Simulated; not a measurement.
# LaNbO4 (I4_1/a): the host for defect calculations, part 4 of 4

Aim: the runs on the perfect crystal LaNbO4 (I4_1/a) that a defect calculation needs first.

Plane-wave PAW DFT, LDA; relaxation of the host's cell and atoms (the session's first sound run).

So far. Step 3 (Dielectric tensors of the host): The principal values of the electronic dielectric tensor are 4.71, 4.92 and 4.92. The principal values of the static dielectric tensor are 14.73, 22.11 and 22.11.

### 7. Defect free supercell relaxed from displaced atoms

This step: plane-wave PAW DFT, LDA; relaxation of the defect-free supercell from random displacements, a test of the host's stability.

pristine.rattled/input.yaml

```yaml
crystal:
  lattice:
    - [5.3268257964, 5.3268257964, 0.0]
    - [-5.3268257964, 5.3268257964, 0.0]
    - [0.0, 0.0, 11.3148860869]
  atoms:
    - { symbol: La, position: [0.0, 0.0, 0.0] }
    - { symbol: La, position: [0.0, 0.5, 0.5] }
    - { symbol: La, position: [0.5, 0.0, 0.5] }
    - { symbol: La, position: [0.5, 0.5, 0.0] }
    - { symbol: La, position: [0.25, 0.25, 0.25] }
    - { symbol: La, position: [0.25, 0.75, 0.75] }
    - { symbol: La, position: [0.75, 0.25, 0.75] }
    - { symbol: La, position: [0.75, 0.75, 0.25] }
    - { symbol: Nb, position: [0.0, 0.0, 0.5] }
    - { symbol: Nb, position: [0.0, 0.5, 0.0] }
    - { symbol: Nb, position: [0.5, 0.0, 0.0] }
    - { symbol: Nb, position: [0.5, 0.5, 0.5] }
    - { symbol: Nb, position: [0.25, 0.25, 0.75] }
    - { symbol: Nb, position: [0.25, 0.75, 0.25] }
    - { symbol: Nb, position: [0.75, 0.25, 0.25] }
    - { symbol: Nb, position: [0.75, 0.75, 0.75] }
    - { symbol: O, position: [0.2047196796, 0.0356139733, 0.4112414399] }
    - { symbol: O, position: [0.2047196796, 0.5356139733, 0.9112414399] }
    - { symbol: O, position: [0.7047196796, 0.0356139733, 0.9112414399] }
    - { symbol: O, position: [0.7047196796, 0.5356139733, 0.4112414399] }
    - { symbol: O, position: [0.2143860267, 0.4547196796, 0.6612414399] }
    - { symbol: O, position: [0.2143860267, 0.9547196796, 0.1612414399] }
    - { symbol: O, position: [0.7143860267, 0.4547196796, 0.1612414399] }
    - { symbol: O, position: [0.7143860267, 0.9547196796, 0.6612414399] }
    - { symbol: O, position: [0.2856139733, 0.0452803204, 0.6612414399] }
    - { symbol: O, position: [0.2856139733, 0.5452803204, 0.1612414399] }
    - { symbol: O, position: [0.7856139733, 0.0452803204, 0.1612414399] }
    - { symbol: O, position: [0.7856139733, 0.5452803204, 0.6612414399] }
    - { symbol: O, position: [0.2952803204, 0.4643860267, 0.4112414399] }
    - { symbol: O, position: [0.2952803204, 0.9643860267, 0.9112414399] }
    - { symbol: O, position: [0.7952803204, 0.4643860267, 0.9112414399] }
    - { symbol: O, position: [0.7952803204, 0.9643860267, 0.4112414399] }
    - { symbol: O, position: [0.4547196796, 0.2856139733, 0.8387585601] }
    - { symbol: O, position: [0.4547196796, 0.7856139733, 0.3387585601] }
    - { symbol: O, position: [0.9547196796, 0.2856139733, 0.3387585601] }
    - { symbol: O, position: [0.9547196796, 0.7856139733, 0.8387585601] }
    - { symbol: O, position: [0.4643860267, 0.2047196796, 0.0887585601] }
    - { symbol: O, position: [0.4643860267, 0.7047196796, 0.5887585601] }
    - { symbol: O, position: [0.9643860267, 0.2047196796, 0.5887585601] }
    - { symbol: O, position: [0.9643860267, 0.7047196796, 0.0887585601] }
    - { symbol: O, position: [0.0356139733, 0.2952803204, 0.0887585601] }
    - { symbol: O, position: [0.0356139733, 0.7952803204, 0.5887585601] }
    - { symbol: O, position: [0.5356139733, 0.2952803204, 0.5887585601] }
    - { symbol: O, position: [0.5356139733, 0.7952803204, 0.0887585601] }
    - { symbol: O, position: [0.0452803204, 0.2143860267, 0.8387585601] }
    - { symbol: O, position: [0.0452803204, 0.7143860267, 0.3387585601] }
    - { symbol: O, position: [0.5452803204, 0.2143860267, 0.3387585601] }
    - { symbol: O, position: [0.5452803204, 0.7143860267, 0.8387585601] }
basis:
  ecutwfc: 700
  xc_grid: 2
hamiltonian:
  xc: lda
kpoints:
  mp_grid: { grid: [1, 1, 1] }
scf:
  occupations: { method: fermi_dirac, width: 0.01 }
  max_iter: 80
output:
  forces: true
relax:
  f_tol: 0.01
  max_steps: 120
  random_displacement: { amplitude: 0.08, seed: 57 }
checkpoint:
  write: "../pristine.rattled.run"
  compress: false
  write_wavefunctions: false
  write_every: 100000
```

Launch:

```console
$ dft run input.yaml --threads 4 --pin off --max-ram 7536MiB --backend cpu --events-out ev --progress --plain --runs-dir out
```

Numbers of over 12 decimals in the logs are rounded to 6 here.

Output:

```text
[...]
Crystal: 48 atoms, lattice volume = 642.121 Å³
Basis set: ecut = 700 eV, 27045 PW (Γ), exchange–correlation on 144×144×200 points (8 copies of the dense FFT grid, shifted against one another)
Bands: 240, of which v1, the nominal top of the filled ones, is band 192 counted from 1 (191 counted from 0)
Symmetry: 1 space group operations
k-points: 1
[...]
SCF iter   1: F=—  HF=-101988.124484 eV  |F-HF|=—  |Δ(HF+E_count)|=         —  Δρ=1.65e-2  dr2=1.59e0  ethr=1.77e-3  ⟨swp⟩=6.0  Hψ=1014  notcnv=0  defer=2
[...]
SCF iter   8: F=-101987.761960 eV  HF=-101987.761960 eV  |F-HF|=9.00e-8  |Δ(HF+E_count)|=   5.18e-6  Δρ=1.31e-5  dr2=9.89e-7  ethr=6.51e-10  ⟨swp⟩=3.0  Hψ=821  notcnv=0
SCF 1 converged in 8 iterations: F = -101987.761960 eV  dr2 = 9.89e-7
[...]
relax step   1: F+E_penalty+E_count = -101987.76195972 eV  Δ(F+E_penalty+E_count) = +0.000e0 eV  max|allowed force component| = 4.834e0 eV/Å  Δτ_max = 0.0000 Å  (8 SCF iters, dr2 threshold 2.50e-6 eV, accepted)
[...]
relax step   2: F+E_penalty+E_count = -101989.08046725 eV  Δ(F+E_penalty+E_count) = -1.319e0 eV  max|allowed force component| = 1.660e0 eV/Å  Δτ_max = 0.1945 Å  (7 SCF iters, dr2 threshold 1.00e-4 eV, accepted)
relax step   3: F+E_penalty+E_count = -101990.20673569 eV  Δ(F+E_penalty+E_count) = -1.126e0 eV  max|allowed force component| = 2.541e-1 eV/Å  Δτ_max = 0.1277 Å  (7 SCF iters, dr2 threshold 1.00e-4 eV, accepted)
relax step   4: F+E_penalty+E_count = -101990.24491455 eV  Δ(F+E_penalty+E_count) = -3.818e-2 eV  max|allowed force component| = 1.060e-2 eV/Å  Δτ_max = 0.0646 Å  (7 SCF iters, dr2 threshold 4.04e-6 eV, accepted)
relax step   5: F+E_penalty+E_count = -101990.24491457 eV  Δ(F+E_penalty+E_count) = -2.136e-8 eV  max|allowed force component| = 1.050e-2 eV/Å  Δτ_max = 0.0000 Å  (3 SCF iters, accepted)
SCF iter   1: F=—  HF=-101990.245226 eV  |F-HF|=—  |Δ(HF+E_count)|=         —  Δρ=5.89e-4  dr2=1.02e-3  ethr=2.88e-6  ⟨swp⟩=5.0  Hψ=487  notcnv=0  defer=40
[...]
SCF iter   7: F=-101990.245267 eV  HF=-101990.245267 eV  |F-HF|=3.96e-9  |Δ(HF+E_count)|=   2.63e-8  Δρ=1.20e-6  dr2=9.63e-9  ethr=2.60e-11  ⟨swp⟩=4.0  Hψ=692  notcnv=0
SCF 6 converged in 7 iterations: F = -101990.245267 eV  dr2 = 9.63e-9
relax step   6: F+E_penalty+E_count = -101990.24526740 eV  Δ(F+E_penalty+E_count) = -3.528e-4 eV  max|allowed force component| = 1.746e-3 eV/Å  Δτ_max = 0.0085 Å  (7 SCF iters, accepted)
SCF converged after 7 iterations
Free energy (F): -101990.245267 eV
[...]
Internal energy: -101990.245267 eV  (E = F + TS)
E sigma→0 (E₀):  -101990.245267 eV
Fermi energy:    11.081948 eV
[...]
--- Forces (eV/Å), atoms counted from 1 ---
  atom   1  La    -0.00055325     0.00085695     0.00020275
  atom   2  La     0.00019761    -0.00001983    -0.00130886
  atom   3  La     0.00024949     0.00045401    -0.00015116
  atom   4  La    -0.00149824     0.00039339     0.00101106
  atom   5  La    -0.00074727    -0.00007094    -0.00023697
  atom   6  La     0.00040955    -0.00085879    -0.00105815
  atom   7  La     0.00069216     0.00054397    -0.00050195
  atom   8  La    -0.00060047     0.00030029     0.00072475
  atom   9  Nb    -0.00076626    -0.00004906    -0.00151798
  atom  10  Nb     0.00166703     0.00025542    -0.00004751
  atom  11  Nb    -0.00020829     0.00029678    -0.00006292
  atom  12  Nb     0.00001608    -0.00021625    -0.00094639
  atom  13  Nb    -0.00089385    -0.00028807    -0.00041672
  atom  14  Nb    -0.00002080     0.00057714     0.00128503
  atom  15  Nb     0.00082107     0.00083487     0.00110319
  atom  16  Nb    -0.00174549    -0.00117500    -0.00051731
  atom  17  O      0.00025495    -0.00022361    -0.00066249
  atom  18  O      0.00029704     0.00036867    -0.00031029
  atom  19  O     -0.00012255    -0.00004253    -0.00009389
  atom  20  O      0.00058006     0.00041564    -0.00004872
  atom  21  O     -0.00060736     0.00020326     0.00034101
  atom  22  O      0.00046086     0.00017217    -0.00072549
  atom  23  O      0.00037984     0.00000397    -0.00057675
  atom  24  O      0.00035654    -0.00048566     0.00031362
  atom  25  O      0.00003185     0.00099550     0.00005842
  atom  26  O      0.00075081    -0.00063117    -0.00052149
  atom  27  O      0.00021875     0.00048170    -0.00114951
  atom  28  O     -0.00111041     0.00001770     0.00014818
  atom  29  O     -0.00020641    -0.00060368    -0.00068383
  atom  30  O      0.00029164     0.00006703    -0.00014526
  atom  31  O     -0.00010506    -0.00038119    -0.00039148
  atom  32  O      0.00003735    -0.00024608    -0.00085712
  atom  33  O     -0.00029009    -0.00027500     0.00050914
  atom  34  O      0.00013368    -0.00019463     0.00127867
  atom  35  O      0.00035754    -0.00009998     0.00033641
  atom  36  O     -0.00049138     0.00091478    -0.00001743
  atom  37  O      0.00055435    -0.00069571    -0.00086393
  atom  38  O     -0.00043867     0.00022784     0.00123699
  atom  39  O     -0.00003024    -0.00011476     0.00069977
  atom  40  O      0.00041037    -0.00052427    -0.00003594
  atom  41  O     -0.00023795    -0.00010176     0.00030826
  atom  42  O     -0.00025351    -0.00029262     0.00038846
  atom  43  O      0.00094895    -0.00013704     0.00121937
  atom  44  O     -0.00003258    -0.00020956     0.00045882
  atom  45  O     -0.00067445    -0.00063411     0.00158391
  atom  46  O      0.00151510    -0.00040561    -0.00023904
  atom  47  O      0.00088749     0.00022866    -0.00035201
  atom  48  O     -0.00086377     0.00035914     0.00122241
  max |Σ_I F_I| component: 2.18e-5 eV/Å
--- Relaxed structure (6 steps of the walk, 6 accepted, 0 SCFs on fresh bases) ---
  F+E_penalty+E_count = -101990.24526740 eV   max|allowed force component| = 1.746e-3 eV/Å
  atoms:
    - { symbol: La, position: [0.000736, -0.000309, 0.000908] }
    - { symbol: La, position: [0.000696, 0.499680, 0.500912] }
    - { symbol: La, position: [0.500697, -0.000331, 0.500904] }
    - { symbol: La, position: [0.500747, 0.499661, 0.000895] }
    - { symbol: La, position: [0.250684, 0.249718, 0.250919] }
    - { symbol: La, position: [0.250772, 0.749646, 0.750924] }
    - { symbol: La, position: [0.750728, 0.249640, 0.750910] }
    - { symbol: La, position: [0.750699, 0.749718, 0.250914] }
    - { symbol: Nb, position: [0.000680, -0.000387, 0.500953] }
    - { symbol: Nb, position: [0.000763, 0.499764, 0.000924] }
    - { symbol: Nb, position: [0.500771, -0.000255, 0.000933] }
    - { symbol: Nb, position: [0.500657, 0.499621, 0.500917] }
    - { symbol: Nb, position: [0.250800, 0.249631, 0.750884] }
    - { symbol: Nb, position: [0.250621, 0.749724, 0.250888] }
    - { symbol: Nb, position: [0.750608, 0.249739, 0.250894] }
    - { symbol: Nb, position: [0.750846, 0.749619, 0.750894] }
    - { symbol: O, position: [0.205602, 0.038775, 0.413909] }
    - { symbol: O, position: [0.205709, 0.538618, 0.913834] }
    - { symbol: O, position: [0.705709, 0.038624, 0.913840] }
    - { symbol: O, position: [0.705589, 0.538746, 0.413879] }
    - { symbol: O, position: [0.211795, 0.454580, 0.663822] }
    - { symbol: O, position: [0.211700, 0.954711, 0.163853] }
    - { symbol: O, position: [0.711699, 0.454716, 0.163849] }
    - { symbol: O, position: [0.711792, 0.954579, 0.663847] }
    - { symbol: O, position: [0.289700, 0.044647, 0.663842] }
    - { symbol: O, position: [0.289667, 0.544784, 0.163832] }
    - { symbol: O, position: [0.789669, 0.044773, 0.163861] }
    - { symbol: O, position: [0.789767, 0.544640, 0.663852] }
    - { symbol: O, position: [0.295720, 0.460781, 0.413816] }
    - { symbol: O, position: [0.295838, 0.960640, 0.913885] }
    - { symbol: O, position: [0.795834, 0.460630, 0.913883] }
    - { symbol: O, position: [0.795737, 0.960736, 0.413867] }
    - { symbol: O, position: [0.455708, 0.288548, 0.838018] }
    - { symbol: O, position: [0.455611, 0.788846, 0.337856] }
    - { symbol: O, position: [0.955589, 0.288840, 0.337876] }
    - { symbol: O, position: [0.955724, 0.788513, 0.838054] }
    - { symbol: O, position: [0.461838, 0.204673, 0.088054] }
    - { symbol: O, position: [0.461659, 0.704624, 0.587896] }
    - { symbol: O, position: [0.961655, 0.204633, 0.587916] }
    - { symbol: O, position: [0.961825, 0.704691, 0.088040] }
    - { symbol: O, position: [0.039785, 0.294755, 0.087899] }
    - { symbol: O, position: [0.039640, 0.794675, 0.588054] }
    - { symbol: O, position: [0.539612, 0.294691, 0.588017] }
    - { symbol: O, position: [0.539799, 0.794733, 0.087892] }
    - { symbol: O, position: [0.045824, 0.210545, 0.837866] }
    - { symbol: O, position: [0.045725, 0.710864, 0.338044] }
    - { symbol: O, position: [0.545712, 0.210829, 0.338040] }
    - { symbol: O, position: [0.545851, 0.710511, 0.837859] }
```

It took 34 s on 4 threads of Intel Xeon Platinum 8259CL at 2.50GHz (Skylake/Cascade Lake), shared host; peak memory 1.6 GiB.

Step by step:

| step | energy less that of the first step (eV) | largest force component (eV/Å) |
| --- | --- | --- |
| 1 | 0.0000 | 4.8344 |
| 2 | -1.3185 | 1.6597 |
| 3 | -2.4448 | 0.2541 |
| 4 | -2.4830 | 0.0106 |
| 5 | -2.4830 | 0.0105 |
| 6 | -2.4833 | 0.0017 |

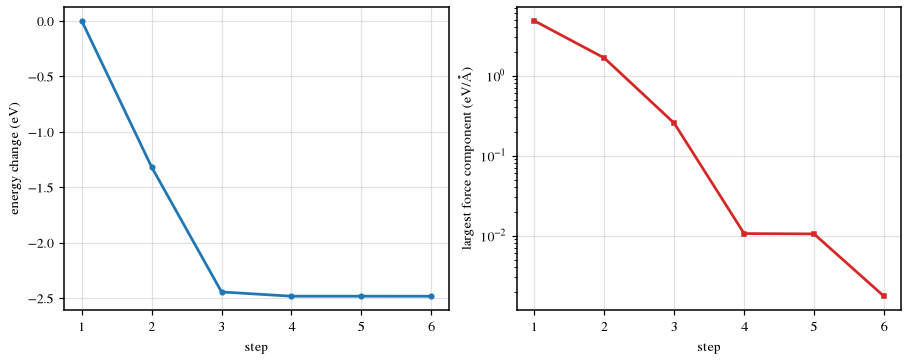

Energy and largest force along the relaxation.

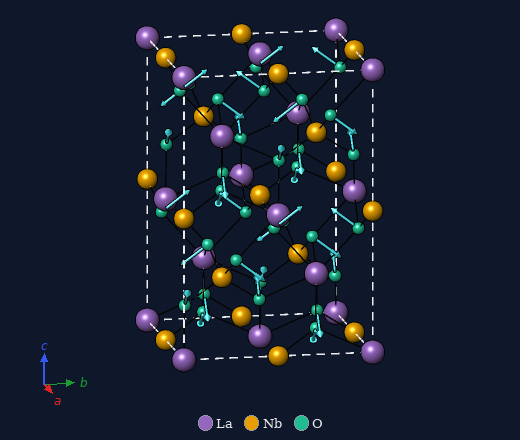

Displacements in the relaxation from the typed sites, exaggerated, the mean shift taken out; the longest in the cell stands for 0.03 Å. Some periodic images of atoms are drawn too.

The atoms that moved most (Å, from the sites as typed, ahead of the random displacement, the mean shift of all atoms taken out):

| atom | dx | dy | dz | length |
| --- | --- | --- | --- | --- |
| O48 | 0.018 | -0.020 | -0.020 | 0.034 |
| O34 | -0.018 | 0.020 | -0.020 | 0.034 |
| O35 | -0.018 | 0.020 | -0.020 | 0.034 |
| O45 | 0.018 | -0.020 | -0.020 | 0.034 |
| O44 | 0.020 | 0.017 | -0.020 | 0.033 |
| O17 | -0.018 | 0.019 | 0.020 | 0.033 |
| O38 | -0.020 | -0.017 | -0.020 | 0.033 |
| O41 | 0.019 | 0.017 | -0.020 | 0.033 |

The relaxation ends 52 meV an atom lower than the displaced start, with a largest force component of 0.0017 eV/Å.

### 8. Results

```json
{"primitive cell vectors, lengths": "6.797, 6.797, 6.797 Å", "electronic dielectric constant": "principal values (4.71, 4.92, 4.92)", "static dielectric constant": "principal values (14.73, 22.11, 22.11)", "gap on the k-mesh of the response run (PBEsol)": "4.16 eV", "supercell relaxed in its symmetry less the displaced and relaxed one": "0.000 eV", "energy an atom at the zone centre alone less that on the dense mesh": "0.031 eV"}
```

What this shows: Step 6: From the first step to the last the energy fell by 0.054 eV, and the largest move was 0.032 Å (O36 and 31 other atoms alike). Step 7: The energy fell by 2.483 eV from the randomly displaced start; against the sites as typed, O48 ends farthest off, by 0.03 Å, once the mean shift is taken out. The displaced cell ends within 0.01 eV of the symmetric one relaxed in its symmetry, so no lower structure shows in this supercell. The k-mesh can miss the band edges, so this gap is an upper bound at this level. All at zero temperature.

[Logs are printed without paths, hosts, clocks, repeated set-up lines and the standing remarks that a program may print on its own settings, such as how far it seeks lower states.]

[Hosts, paths, dates, database ids (printed as entryN), source tags and the programs' standing remarks are cut or masked in the printed files.]

[Runs of the host that timed out are not shown.]

[For some hosts the program warned that the k-mesh of the response run may be too coarse for force constants and the static dielectric constant; such warnings are not always shown.]
